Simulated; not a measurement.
# MoH+ (singlet): from Hartree-Fock to the top rungs, def2-TZVPP

How much of the correlation energy of MoH+ (singlet) does each wave-function method recover here?

Program: an electronic-structure code, Gaussian basis. Level of theory: def2-TZVPP, core rule «outside noble gas», up to 4 orbitals frozen. These are calculated values, not measurements.

The runs, in order: UHF; CCSD(T) on RHF; CCSD(T) on UHF; CCSDT(Q) on RHF; CCSDT(Q) on UHF.

17 further runs of the same task are left out: 5 for a known fault of the program, 6 that didn't finish, 6 set aside as unsound or not needed.

### Step 1. What is computed

The geometry is a PBE0/def2-TZVP stationary point (not a proven minimum) of the parent state, kept for this charge and spin. No spin-orbit coupling is included. Elements past krypton take def2 core potentials.

2 atoms, charge 1, spin multiplicity 1.

Atoms are counted from 1 here; the program's logs count them from 0.

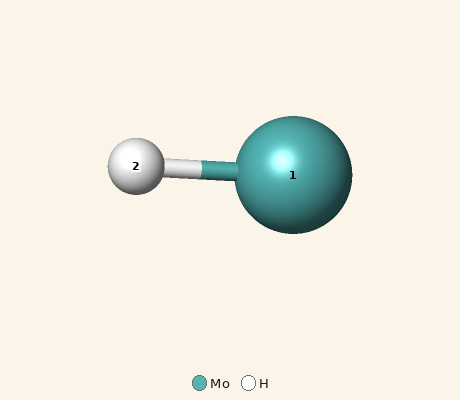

The structure; molybdenum teal, hydrogen white; atoms are numbered from 1 in the order of the file.

In the tables R marks a restricted determinant and U an unrestricted one; energies count from the table's Hartree-Fock row.

### Step 2. UHF

Input file in.yaml:

```yaml
crystal:
  periodic: [false, false, false]
  atoms:
    - {symbol: Mo, position_ang: [0.000000, 0.000000, 0.000000]}
    - {symbol: H, position_ang: [0.000000, 0.000000, 1.688800]}
basis:
  gaussian: {orbitals: def2-TZVPP}
total_charge: 1
magnetization: {spin_polarized: true, initial_magnetization: 0}
hamiltonian: {xc: hf}
output: {orbitals: {seedname: orbitals}}
```

The run is started by

```console
dft run in.yaml --threads 1 --pin off --events-out ev --progress --plain --max-ram 2393MiB
```

The program printed:

```text
Functional definition: HF
  name "HF"
  cite "Fock, Z. Phys. 61, 126 (1930) doi:10.1007/BF01340294"
  parent pbe
  exchange = exact_x
  correlation = 0
508 factors; their error is unknown
mean field evaluation 1: about -1839.5115 eV, gradient 2.1e1 eV
mean field evaluation 2: about -1840.9058 eV, gradient 6.1e0 eV
mean field evaluation 4: about -1841.1052 eV, gradient 4.5e-1 eV
mean field evaluation 8: about -1841.3993 eV, gradient 8.8e-1 eV
mean field evaluation 16: about -1839.8461 eV, gradient 2.1e1 eV
mean field evaluation 32: about -1844.6396 eV, gradient 1.7e-5 eV
mean field evaluation 64: about -1841.4009 eV, gradient 2.9e-5 eV
mean field evaluation 96: about -1843.5761 eV, gradient 1.6e1 eV
mean field evaluation 128: about -1843.6307 eV, gradient 4.8e-1 eV
mean field evaluation 160: about -1844.0325 eV, gradient 1.9e0 eV
mean field evaluation 192: about -1843.5991 eV, gradient 1.0e-2 eV
mean field evaluation 224: about -1843.4204 eV, gradient 3.3e-2 eV
mean field evaluation 256: about -1841.4007 eV, gradient 1.4e-1 eV
mean field evaluation 288: about -1843.9505 eV, gradient 2.0e0 eV
mean field evaluation 320: about -1841.2009 eV, gradient 9.8e0 eV
mean field evaluation 352: about -1844.6138 eV, gradient 7.6e-1 eV
mean field -1844.63955342 eV, -67.7892532467 hartree, gradient 7.5e-6 eV, S^2 2.005411; 13 other end points of the search recorded, 0 dependent functions left out
reference -1844.63955342 eV, -67.7892532467 hartree; 7, 7 occupied and 63, 63 virtual orbitals, 508 factors
Total energy: -1844.63955342 eV, -67.7892532467 hartree
```

Run time: 10 s. Hardware: 1 thread of Intel Xeon Platinum 8259CL at 2.50GHz, shared host.

From the report: ⟨S²⟩ of the determinant 2.005 (pure singlet: 0.00). The determinant is far from a pure spin state, so its energy mixes those of several spin states (harmless only where they are near-degenerate, as at dissociation).

The unrestricted solution breaks the spin symmetry, so the restricted determinant is unstable here.

### Step 3. CCSD(T) on RHF

in.yaml: that of step 2 with these lines changed.

```diff
@@ -8,4 +8,3 @@
 total_charge: 1
-magnetization: {spin_polarized: true, initial_magnetization: 0}
-hamiltonian: {xc: hf}
-output: {orbitals: {seedname: orbitals}}
+magnetization: {spin_polarized: false}
+correlation: {method: ccsd_t, electrons: outside_noble_gas}
```

Same command.

The program printed, shortened:

```text
Functional definition: HF
  name "HF"
  cite "Fock, Z. Phys. 61, 126 (1930) doi:10.1007/BF01340294"
  parent pbe
[...]
450 factors; integrals over basis functions are off by at most 1.2e-3 eV
[...]
mean field -1842.89383919 eV, -67.7250994319 hartree, gradient 2.7e-6 eV, S^2 0.000000; 20 other end points of the search recorded, 0 dependent functions left out; unrestricted orbitals would lower it
[...]
determinant -1842.89383919 eV, -67.7250994319 hartree, with singles and doubles -1846.59788773 eV, -67.8612207050 hartree
determinant -1842.65042099 eV, -67.7161539779 hartree, with singles and doubles -1846.42684235 eV, -67.8549349032 hartree
determinant -1842.28736742 eV, -67.7028120053 hartree, with singles and doubles -1846.29274358 eV, -67.8500068645 hartree
determinant -1841.40106076 eV, -67.6702408363 hartree, with singles and doubles -1845.69436594 eV, -67.8280168916 hartree
[...]
determinant -1840.82057032 eV, -67.6489082062 hartree, with singles and doubles -1844.62862506 eV, -67.7888516367 hartree
determinant -1840.65551440 eV, -67.6428425131 hartree, with singles and doubles -1845.19080114 eV, -67.8095112267 hartree
determinant -1840.55265215 eV, -67.6390623951 hartree, with singles and doubles -1844.68040534 eV, -67.7907545269 hartree
[...]
unrestricted determinant -1844.63974258 eV, -67.7892601980 hartree, S^2 2.0054
4 core orbitals not correlated: weight in the atoms' cores, before any rotation towards them, 0.999 or more for the frozen orbitals, at most 0.000 for the correlated occupied ones
reference -1842.89383919 eV, -67.7250994319 hartree; 3, 3 occupied and 63, 63 virtual orbitals, 450 factors
second order -3.09538867 eV of doubles, -0.00000000 eV of singles
cycle   1  -3.62862578 eV  change   -4.9e-7 eV  update   7.1e-6
perturbative correction -0.16413403 eV, -0.0060318144 hartree
Total energy: -1846.68659900 eV, -67.8644807842 hartree
```

Run time: 27 s. Hardware: 1 thread of Intel Xeon Platinum 8259CL at 2.50GHz, shared host.

From the report: correlation -3.7928 eV; T1 0.039; largest double amplitude 0.08.

### Step 4. CCSD(T) on UHF

in.yaml: that of step 3 with these lines changed.

```diff
@@ -8,3 +8,3 @@
 total_charge: 1
-magnetization: {spin_polarized: false}
+magnetization: {spin_polarized: true, initial_magnetization: 0}
 correlation: {method: ccsd_t, electrons: outside_noble_gas}
```

Same command.

The program printed, shortened:

```text
Functional definition: HF
  name "HF"
  cite "Fock, Z. Phys. 61, 126 (1930) doi:10.1007/BF01340294"
  parent pbe
[...]
450 factors; integrals over basis functions are off by at most 1.2e-3 eV
[...]
mean field -1844.63974258 eV, -67.7892601981 hartree, gradient 4.7e-6 eV, S^2 2.005410; 43 other end points of the search recorded, 0 dependent functions left out
determinant -1844.63974258 eV, -67.7892601981 hartree, with singles and doubles -1848.25222856 eV, -67.9220166091 hartree
determinant -1844.45042652 eV, -67.7823029611 hartree, with singles and doubles -1848.17787653 eV, -67.9192842225 hartree
determinant -1844.07958221 eV, -67.7686746841 hartree, with singles and doubles -1848.06223552 eV, -67.9150344938 hartree
determinant -1844.06387977 eV, -67.7680976301 hartree, with singles and doubles -1847.94201647 eV, -67.9106165251 hartree
[...]
determinant -1842.65042097 eV, -67.7161539773 hartree, with singles and doubles -1846.33644803 eV, -67.8516129734 hartree
determinant -1842.28736742 eV, -67.7028120053 hartree, with singles and doubles -1846.20380307 eV, -67.8467383608 hartree
determinant -1841.40106076 eV, -67.6702408363 hartree, with singles and doubles -1845.60109660 eV, -67.8245893067 hartree
4 core orbitals not correlated: weight in the atoms' cores, before any rotation towards them, 0.999 or more for the frozen orbitals, at most 0.000 for the correlated occupied ones
reference -1844.63974258 eV, -67.7892601981 hartree; 3, 3 occupied and 63, 63 virtual orbitals, 450 factors
second order -2.69112055 eV of doubles, -0.00000000 eV of singles
cycle   1  -3.81565775 eV  change   -1.8e-7 eV  update   5.8e-6
[...]
cycle   3  -3.81565307 eV  change    1.1e-6 eV  update   3.3e-6
perturbative correction -0.57835801 eV, -0.0212542647 hartree
WARN: the results are in doubt because among natural orbitals the method converges to other amplitudes
Total energy: -1849.03375366 eV, -67.9507371268 hartree
In doubt: among natural orbitals the method converges to other amplitudes
```

Wall time 3.4 min (1 thread of Intel Xeon Platinum 8259CL at 2.50GHz, shared host); peak memory 0.33 GiB.

From the report: ⟨S²⟩ of the determinant 2.005 (pure singlet: 0.00); correlation -4.3940 eV; T1 0.040; largest double amplitude 0.28. The determinant is far from a pure spin state, so its energy mixes those of several spin states (harmless only where they are near-degenerate, as at dissociation). Mind the lines of doubt at the end of the log.

### Step 5. CCSDT(Q) on RHF

in.yaml: that of step 4 with these lines changed.

```diff
@@ -8,3 +8,3 @@
 total_charge: 1
-magnetization: {spin_polarized: true, initial_magnetization: 0}
-correlation: {method: ccsd_t, electrons: outside_noble_gas}
+magnetization: {spin_polarized: false}
+correlation: {method: ccsdt_q, electrons: outside_noble_gas}
```

Same command.

The program printed, shortened:

```text
Functional definition: HF
  name "HF"
  cite "Fock, Z. Phys. 61, 126 (1930) doi:10.1007/BF01340294"
  parent pbe
[...]
825 factors; integrals over basis functions are off by at most 2.1e-7 eV
[...]
mean field -1842.89384211 eV, -67.7250995393 hartree, gradient 2.4e-6 eV, S^2 0.000000; 20 other end points of the search recorded, 0 dependent functions left out; unrestricted orbitals would lower it
[...]
determinant -1842.89384211 eV, -67.7250995393 hartree, with singles and doubles -1846.59833181 eV, -67.8612370246 hartree
determinant -1842.65042410 eV, -67.7161540925 hartree, with singles and doubles -1846.42692411 eV, -67.8549379078 hartree
determinant -1842.28737015 eV, -67.7028121059 hartree, with singles and doubles -1846.29278226 eV, -67.8500082860 hartree
determinant -1841.40106347 eV, -67.6702409361 hartree, with singles and doubles -1845.69393991 eV, -67.8280012352 hartree
[...]
determinant -1842.65042410 eV, -67.7161540925 hartree, with singles and doubles -1846.34600325 eV, -67.8519641213 hartree
determinant -1842.28737015 eV, -67.7028121059 hartree, with singles and doubles -1846.22597965 eV, -67.8475533350 hartree
determinant -1841.40106347 eV, -67.6702409361 hartree, with singles and doubles -1845.70203807 eV, -67.8282988373 hartree
unrestricted determinant -1844.63974594 eV, -67.7892603217 hartree, S^2 2.0054
4 core orbitals not correlated: weight in the atoms' cores, before any rotation towards them, 0.999 or more for the frozen orbitals, at most 0.000 for the correlated occupied ones
reference -1842.89384211 eV, -67.7250995393 hartree; 3, 3 occupied and 63, 63 virtual orbitals, 825 factors
second order -3.09540853 eV of doubles, -0.00000000 eV of singles
cycle   1  -3.35902138 eV  change   -2.6e-1 eV  update   7.3e-2
[...]
cycle  68  -3.84847827 eV  change   -2.5e-7 eV  update   3.5e-7
perturbative correction -0.01182930 eV, -0.0004347189 hartree
Total energy: -1846.75414969 eV, -67.8669632261 hartree
```

Wall time 70 s (1 thread of Intel Xeon Platinum 8259CL at 2.50GHz, shared host); peak memory 0.34 GiB.

From the report: correlation -3.8603 eV; T1 0.046; largest double amplitude 0.11.

### Step 6. CCSDT(Q) on UHF

in.yaml: that of step 5 with these lines changed.

```diff
@@ -8,3 +8,3 @@
 total_charge: 1
-magnetization: {spin_polarized: false}
+magnetization: {spin_polarized: true, initial_magnetization: 0}
 correlation: {method: ccsdt_q, electrons: outside_noble_gas}
```

Same command.

The program printed, shortened:

```text
Functional definition: HF
  name "HF"
  cite "Fock, Z. Phys. 61, 126 (1930) doi:10.1007/BF01340294"
  parent pbe
[...]
825 factors; integrals over basis functions are off by at most 2.1e-7 eV
[...]
mean field -1844.63974595 eV, -67.7892603218 hartree, gradient 2.1e-6 eV, S^2 2.005411; 46 other end points of the search recorded, 0 dependent functions left out
determinant -1844.63974595 eV, -67.7892603218 hartree, with singles and doubles -1848.25008961 eV, -67.9219380043 hartree
determinant -1844.45042981 eV, -67.7823030821 hartree, with singles and doubles -1848.17377250 eV, -67.9191334020 hartree
determinant -1844.07958535 eV, -67.7686747994 hartree, with singles and doubles -1848.04750239 eV, -67.9144930614 hartree
determinant -1844.06388333 eV, -67.7680977611 hartree, with singles and doubles -1847.94811699 eV, -67.9108407152 hartree
[...]
determinant -1842.82571330 eV, -67.7225958517 hartree, with singles and doubles -1846.60525069 eV, -67.8614912890 hartree
determinant -1842.28737015 eV, -67.7028121059 hartree, with singles and doubles -1846.20380837 eV, -67.8467385557 hartree
determinant -1841.40106347 eV, -67.6702409361 hartree, with singles and doubles -1845.60109697 eV, -67.8245893203 hartree
4 core orbitals not correlated: weight in the atoms' cores, before any rotation towards them, 0.999 or more for the frozen orbitals, at most 0.000 for the correlated occupied ones
reference -1844.63974595 eV, -67.7892603218 hartree; 3, 3 occupied and 63, 63 virtual orbitals, 825 factors
second order -2.69113020 eV of doubles, -0.00000000 eV of singles
cycle   1  -2.98002960 eV  change   -2.9e-1 eV  update   7.4e-2
[...]
cycle   2  -4.76482225 eV  change   -3.1e-8 eV  update   1.9e-7
perturbative correction 0.06824857 eV, 0.0025080888 hartree
WARN: the results are in doubt because among natural orbitals the method converges to other amplitudes
Total energy: -1849.33631963 eV, -67.9618562211 hartree
In doubt: among natural orbitals the method converges to other amplitudes
```

It took 8.1 min on 1 thread of Intel Xeon Platinum 8259CL at 2.50GHz, shared host; peak memory 0.67 GiB.

From the report: ⟨S²⟩ of the determinant 2.005 (pure singlet: 0.00); correlation -4.6966 eV; T1 0.048; largest double amplitude 0.60. The determinant is far from a pure spin state, so its energy mixes those of several spin states (harmless only where they are near-degenerate, as at dissociation). Mind the lines of doubt at the end of the log.

### Step 7. The ladder

No level here is safe as a reference; RCCSDT(Q) serves as a yardstick only. Rows without a time come out of other runs: HF, MP2 and CCSD of CCSD(T), CCSDT of CCSDT(Q).

Differences are taken before rounding.

```
   method  energy from the lowest RHF (kJ/mol)  from RCCSDT(Q) (kJ/mol)     time
      RHF                                  0.0                   +372.5         
      UHF                               -168.5                   +204.0         
     RMP2                               -298.7                    +73.8         
     UMP2                               -428.1                    -55.6         
    RCCSD                               -350.1                    +22.4         
    UCCSD                               -536.6                   -164.1         
 RCCSD(T)                               -365.9                     +6.5     27 s
 UCCSD(T)                               -592.4                   -219.9  3.4 min
   RCCSDT                               -371.3                     +1.1         
   UCCSDT                               -628.2                   -255.7         
RCCSDT(Q)                               -372.5                        0     70 s
UCCSDT(Q)                               -621.6                   -249.1  8.1 min
```

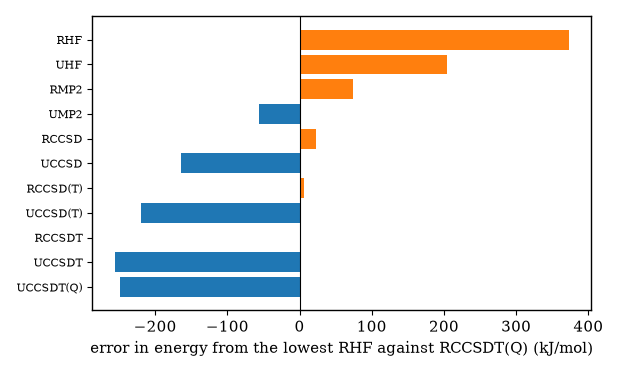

Deviations from RCCSDT(Q), method by method.

The program flags UCCSD(T), UCCSDT(Q) as in doubt (see the logs), so those rows may rest on another solution; read them beside their warnings.

### Step 8. Results

| quantity | value |
| --- | --- |
| RCCSDT(Q) below the RHF energy | -3.8603 eV |
| RMP2 from RCCSDT(Q) | +73.8 kJ/mol |
| UMP2 from RCCSDT(Q) | -55.6 kJ/mol |
| RCCSD from RCCSDT(Q) | +22.4 kJ/mol |
| RCCSD(T) from RCCSDT(Q) | +6.5 kJ/mol |
| UCCSD(T) from RCCSDT(Q) | -219.9 kJ/mol |
| UCCSDT(Q) from RCCSDT(Q) | -249.1 kJ/mol |
| T1 diagnostic | 0.039 |

**Reading.** RCCSD(T) misses by +6.5 kJ/mol, 1.7 % of the correlation energy. CCSD(T) misses by +6.5 kJ/mol on the restricted determinant and by -219.9 kJ/mol on the unrestricted one; the two need not hold the same state or core. Warnings: restricted reference is unstable; spin contamination; large T1 diagnostic.
